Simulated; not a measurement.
# GdSc3C3: a trial structure relaxed

The task: take a trial cell of GdSc3C3 to zero force and stress.

Computed with an electronic-structure code (DFT PBE, scalar-relativistic, plane waves, PAW, unless a step's input says otherwise).

3 further runs of the same task are left out: 2 that didn't finish, 1 set aside as unsound or not needed.

## (1) The structure to begin with

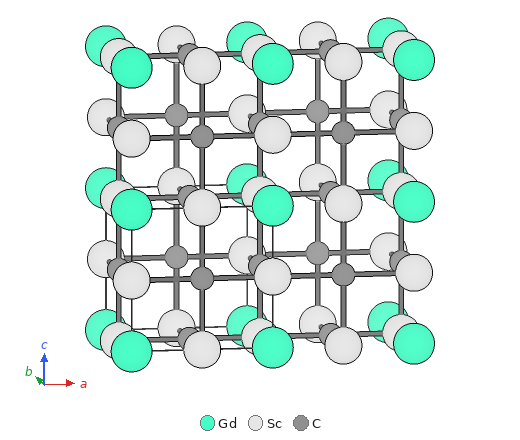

The starting structure, seen slightly off an axis (gadolinium teal, scandium white, carbon grey). 2×1×2 cells are drawn. Atoms on the faces are drawn again on the opposite ones.

Structure file:

```
CELL_PARAMETERS angstrom
5.00265 0.00000 0.00000
0.00000 5.00265 0.00000
0.00000 0.00000 5.00265
ATOMIC_POSITIONS crystal
Gd 0.00000 0.00000 0.00000
Sc 0.00000 0.50000 0.00000
Sc 0.00000 0.00000 0.50000
Sc 0.50000 0.00000 0.00000
C 0.50000 0.50000 0.00000
C 0.00000 0.50000 0.50000
C 0.50000 0.00000 0.50000
```

A structure generator made this guess: species swapped into a database cell of Ca3PCl3 (Pm-3m, No. 221), with Sc on the Ca sites, Gd on the P sites and C on the Cl sites. Lengths come from tabulated atomic sizes and are only a guess.

## (2) A first look at the guess

Contents of input.yaml:

```yaml
crystal:
  lattice:
    - [5.00264702, 0.0, 0.0]
    - [0.0, 5.00264702, 0.0]
    - [0.0, 0.0, 5.00264702]
  atoms:
    - { symbol: Gd, position: [0.0, 0.0, 0.0], spin: 7.0 }
    - { symbol: Sc, position: [0.0, 0.5, 0.0] }
    - { symbol: Sc, position: [0.0, 0.0, 0.5] }
    - { symbol: Sc, position: [0.5, 0.0, 0.0] }
    - { symbol: C, position: [0.5, 0.5, 0.0] }
    - { symbol: C, position: [0.0, 0.5, 0.5] }
    - { symbol: C, position: [0.5, 0.0, 0.5] }
basis:
  ecutwfc: 420
kpoints:
  mp_grid: { grid: [4, 4, 4] }
hamiltonian:
  xc: pbe
scf:
  occupations: { method: gaussian, width: 0.1 }
  lower_state_search: "off"
output:
  forces: true
  stress: true
  eigenvalues: true
  populations: true
magnetization:
  spin_polarized: true
```

Launch:

```console
$ dft run input.yaml --threads 1 --pin off --max-ram 2048MiB --backend cpu --events-out ev --progress --plain --runs-dir out
```

The program printed, shortened:

```text
Warning: RAYON_NUM_THREADS=1 ignored (pool sized by the plan → 1); use --threads N
Gd: projections on atomic orbitals take those of the free atom [Kr 4d10] 4f7 5s2 5p6 5d1 6s2, of charge +0.00 (hamiltonian.pseudopotentials.projection_atoms); the dataset's partial waves leave at most 2.5e-4 of an orbital's norm unspanned inside its sphere
[...]
Pseudopotentials: kind: paw
Pseudopotential: Gd, paw, valence charge 18, recommended cutoff 420 eV (normal), Gd.paw
Pseudopotential: Sc, paw, valence charge 11, recommended cutoff 420 eV (normal), Sc.paw
Pseudopotential: C, paw, valence charge 4, recommended cutoff 420 eV (normal), C.paw
Functional definition: PBE
[...]
Crystal: 7 atoms, lattice volume = 125.199 Å³
Basis set: ecut = 420 eV, 2469 PW (Γ), exchange–correlation on 72×72×72 points (8 copies of the dense FFT grid, shifted against one another)
Bands: 42, of which v1, the nominal top of the filled ones, is band 32 counted from 1 (31 counted from 0)
Symmetry: 48 space group operations
Space group: Pm-3m (ITA 221), of the structure as read, at distance tolerance 5.0e-5 Å
Magnetic group: BNS 221.92 (UNI 1594), of the structure as read, at distance tolerance 5.0e-5 Å
k-points: 10 of 64
[...]
Starting moments: Σ|m| = 7 μB on 1 of 7 sites
[...]
SCF iter  18: F=-16479.930057 eV  HF=-16479.930057 eV  |F-HF|=1.58e-7  |Δ(HF+E_count)|=   7.33e-7  Δρ=8.62e-6 (↑8.62e-6 ↓8.13e-6)  dr2=4.98e-8  dr2_m=6.70e-8  M=7.181 μB ∫|m|=7.371 μB  ethr=1.59e-10  ⟨swp⟩=8.3  Hψ=4366  notcnv=0
[...]
SCF converged after 18 iterations
Magnetization: 7.1808 μB (35.0904 up, 27.9096 down)
Absolute magnetization: 7.3763 μB (∫|ρ↑−ρ↓|, with the PAW one-centre terms)
Spin contamination: 0.1976 ħ² per cell (⟨S²⟩ above its minimum at these occupations)
[...]
Free energy (F): -16479.930057 eV
[...]
E sigma→0 (E₀):  -16479.910333 eV
Entropy (-TS):   -0.039448 eV (-5.635 meV/atom)
Fermi energy:    9.353756 eV
[...]
--- Forces (eV/Å), atoms counted from 1 ---
  atom   1  Gd    -0.00000000     0.00000000     0.00000000
  atom   2  Sc     0.00000000     0.00000000     0.00000000
  atom   3  Sc     0.00000000    -0.00000000    -0.00000000
  atom   4  Sc     0.00000000    -0.00000000     0.00000000
  atom   5  C      0.00000000    -0.00000000    -0.00000000
  atom   6  C      0.00000000     0.00000000     0.00000000
  atom   7  C      0.00000000    -0.00000000    -0.00000000
[...]
--- Stress (GPa, compression-positive) ---
       -2.250459      -0.000000      -0.000000
       -0.000000      -2.250459       0.000000
       -0.000000       0.000000      -2.250459
  P = ⅓ Tr σ = -2.2505 GPa (-22.505 kbar)
--- Band table (eV; the first three rows and the last of 20) ---
[...]
--- Löwdin populations: 7 sites ---
  site symbol       q [e]    m [muB]
     0     Gd     18.4112     7.1759
     1     Sc     10.2857     0.0291
     2     Sc     10.2857     0.0291
     3     Sc     10.2857     0.0291
     4      C      4.5285    -0.0252
     5      C      4.5285    -0.0252
     6      C      4.5285    -0.0252
  spilling = 0.002320 (of n_electrons = 63.000000)
```

It took 16 s on 1 thread of Arm Neoverse V1, shared host; peak memory 0.46 GiB.

By site:

| atom | moment in the atom's sphere (μB) | Löwdin electrons |
| --- | --- | --- |
| Gd1 | 6.81 | 18.41 |
| Sc2 | 0.03 | 10.29 |
| Sc3 | 0.03 | 10.29 |
| Sc4 | 0.03 | 10.29 |
| C5 | -0.02 | 4.53 |
| C6 | -0.02 | 4.53 |
| C7 | -0.02 | 4.53 |

Read-out: pressure -2.3 GPa, largest force 0.00 eV/Å, gap on this mesh none (metal). The relaxation goes to the converged mesh at once.

[end of part 1 of 2]
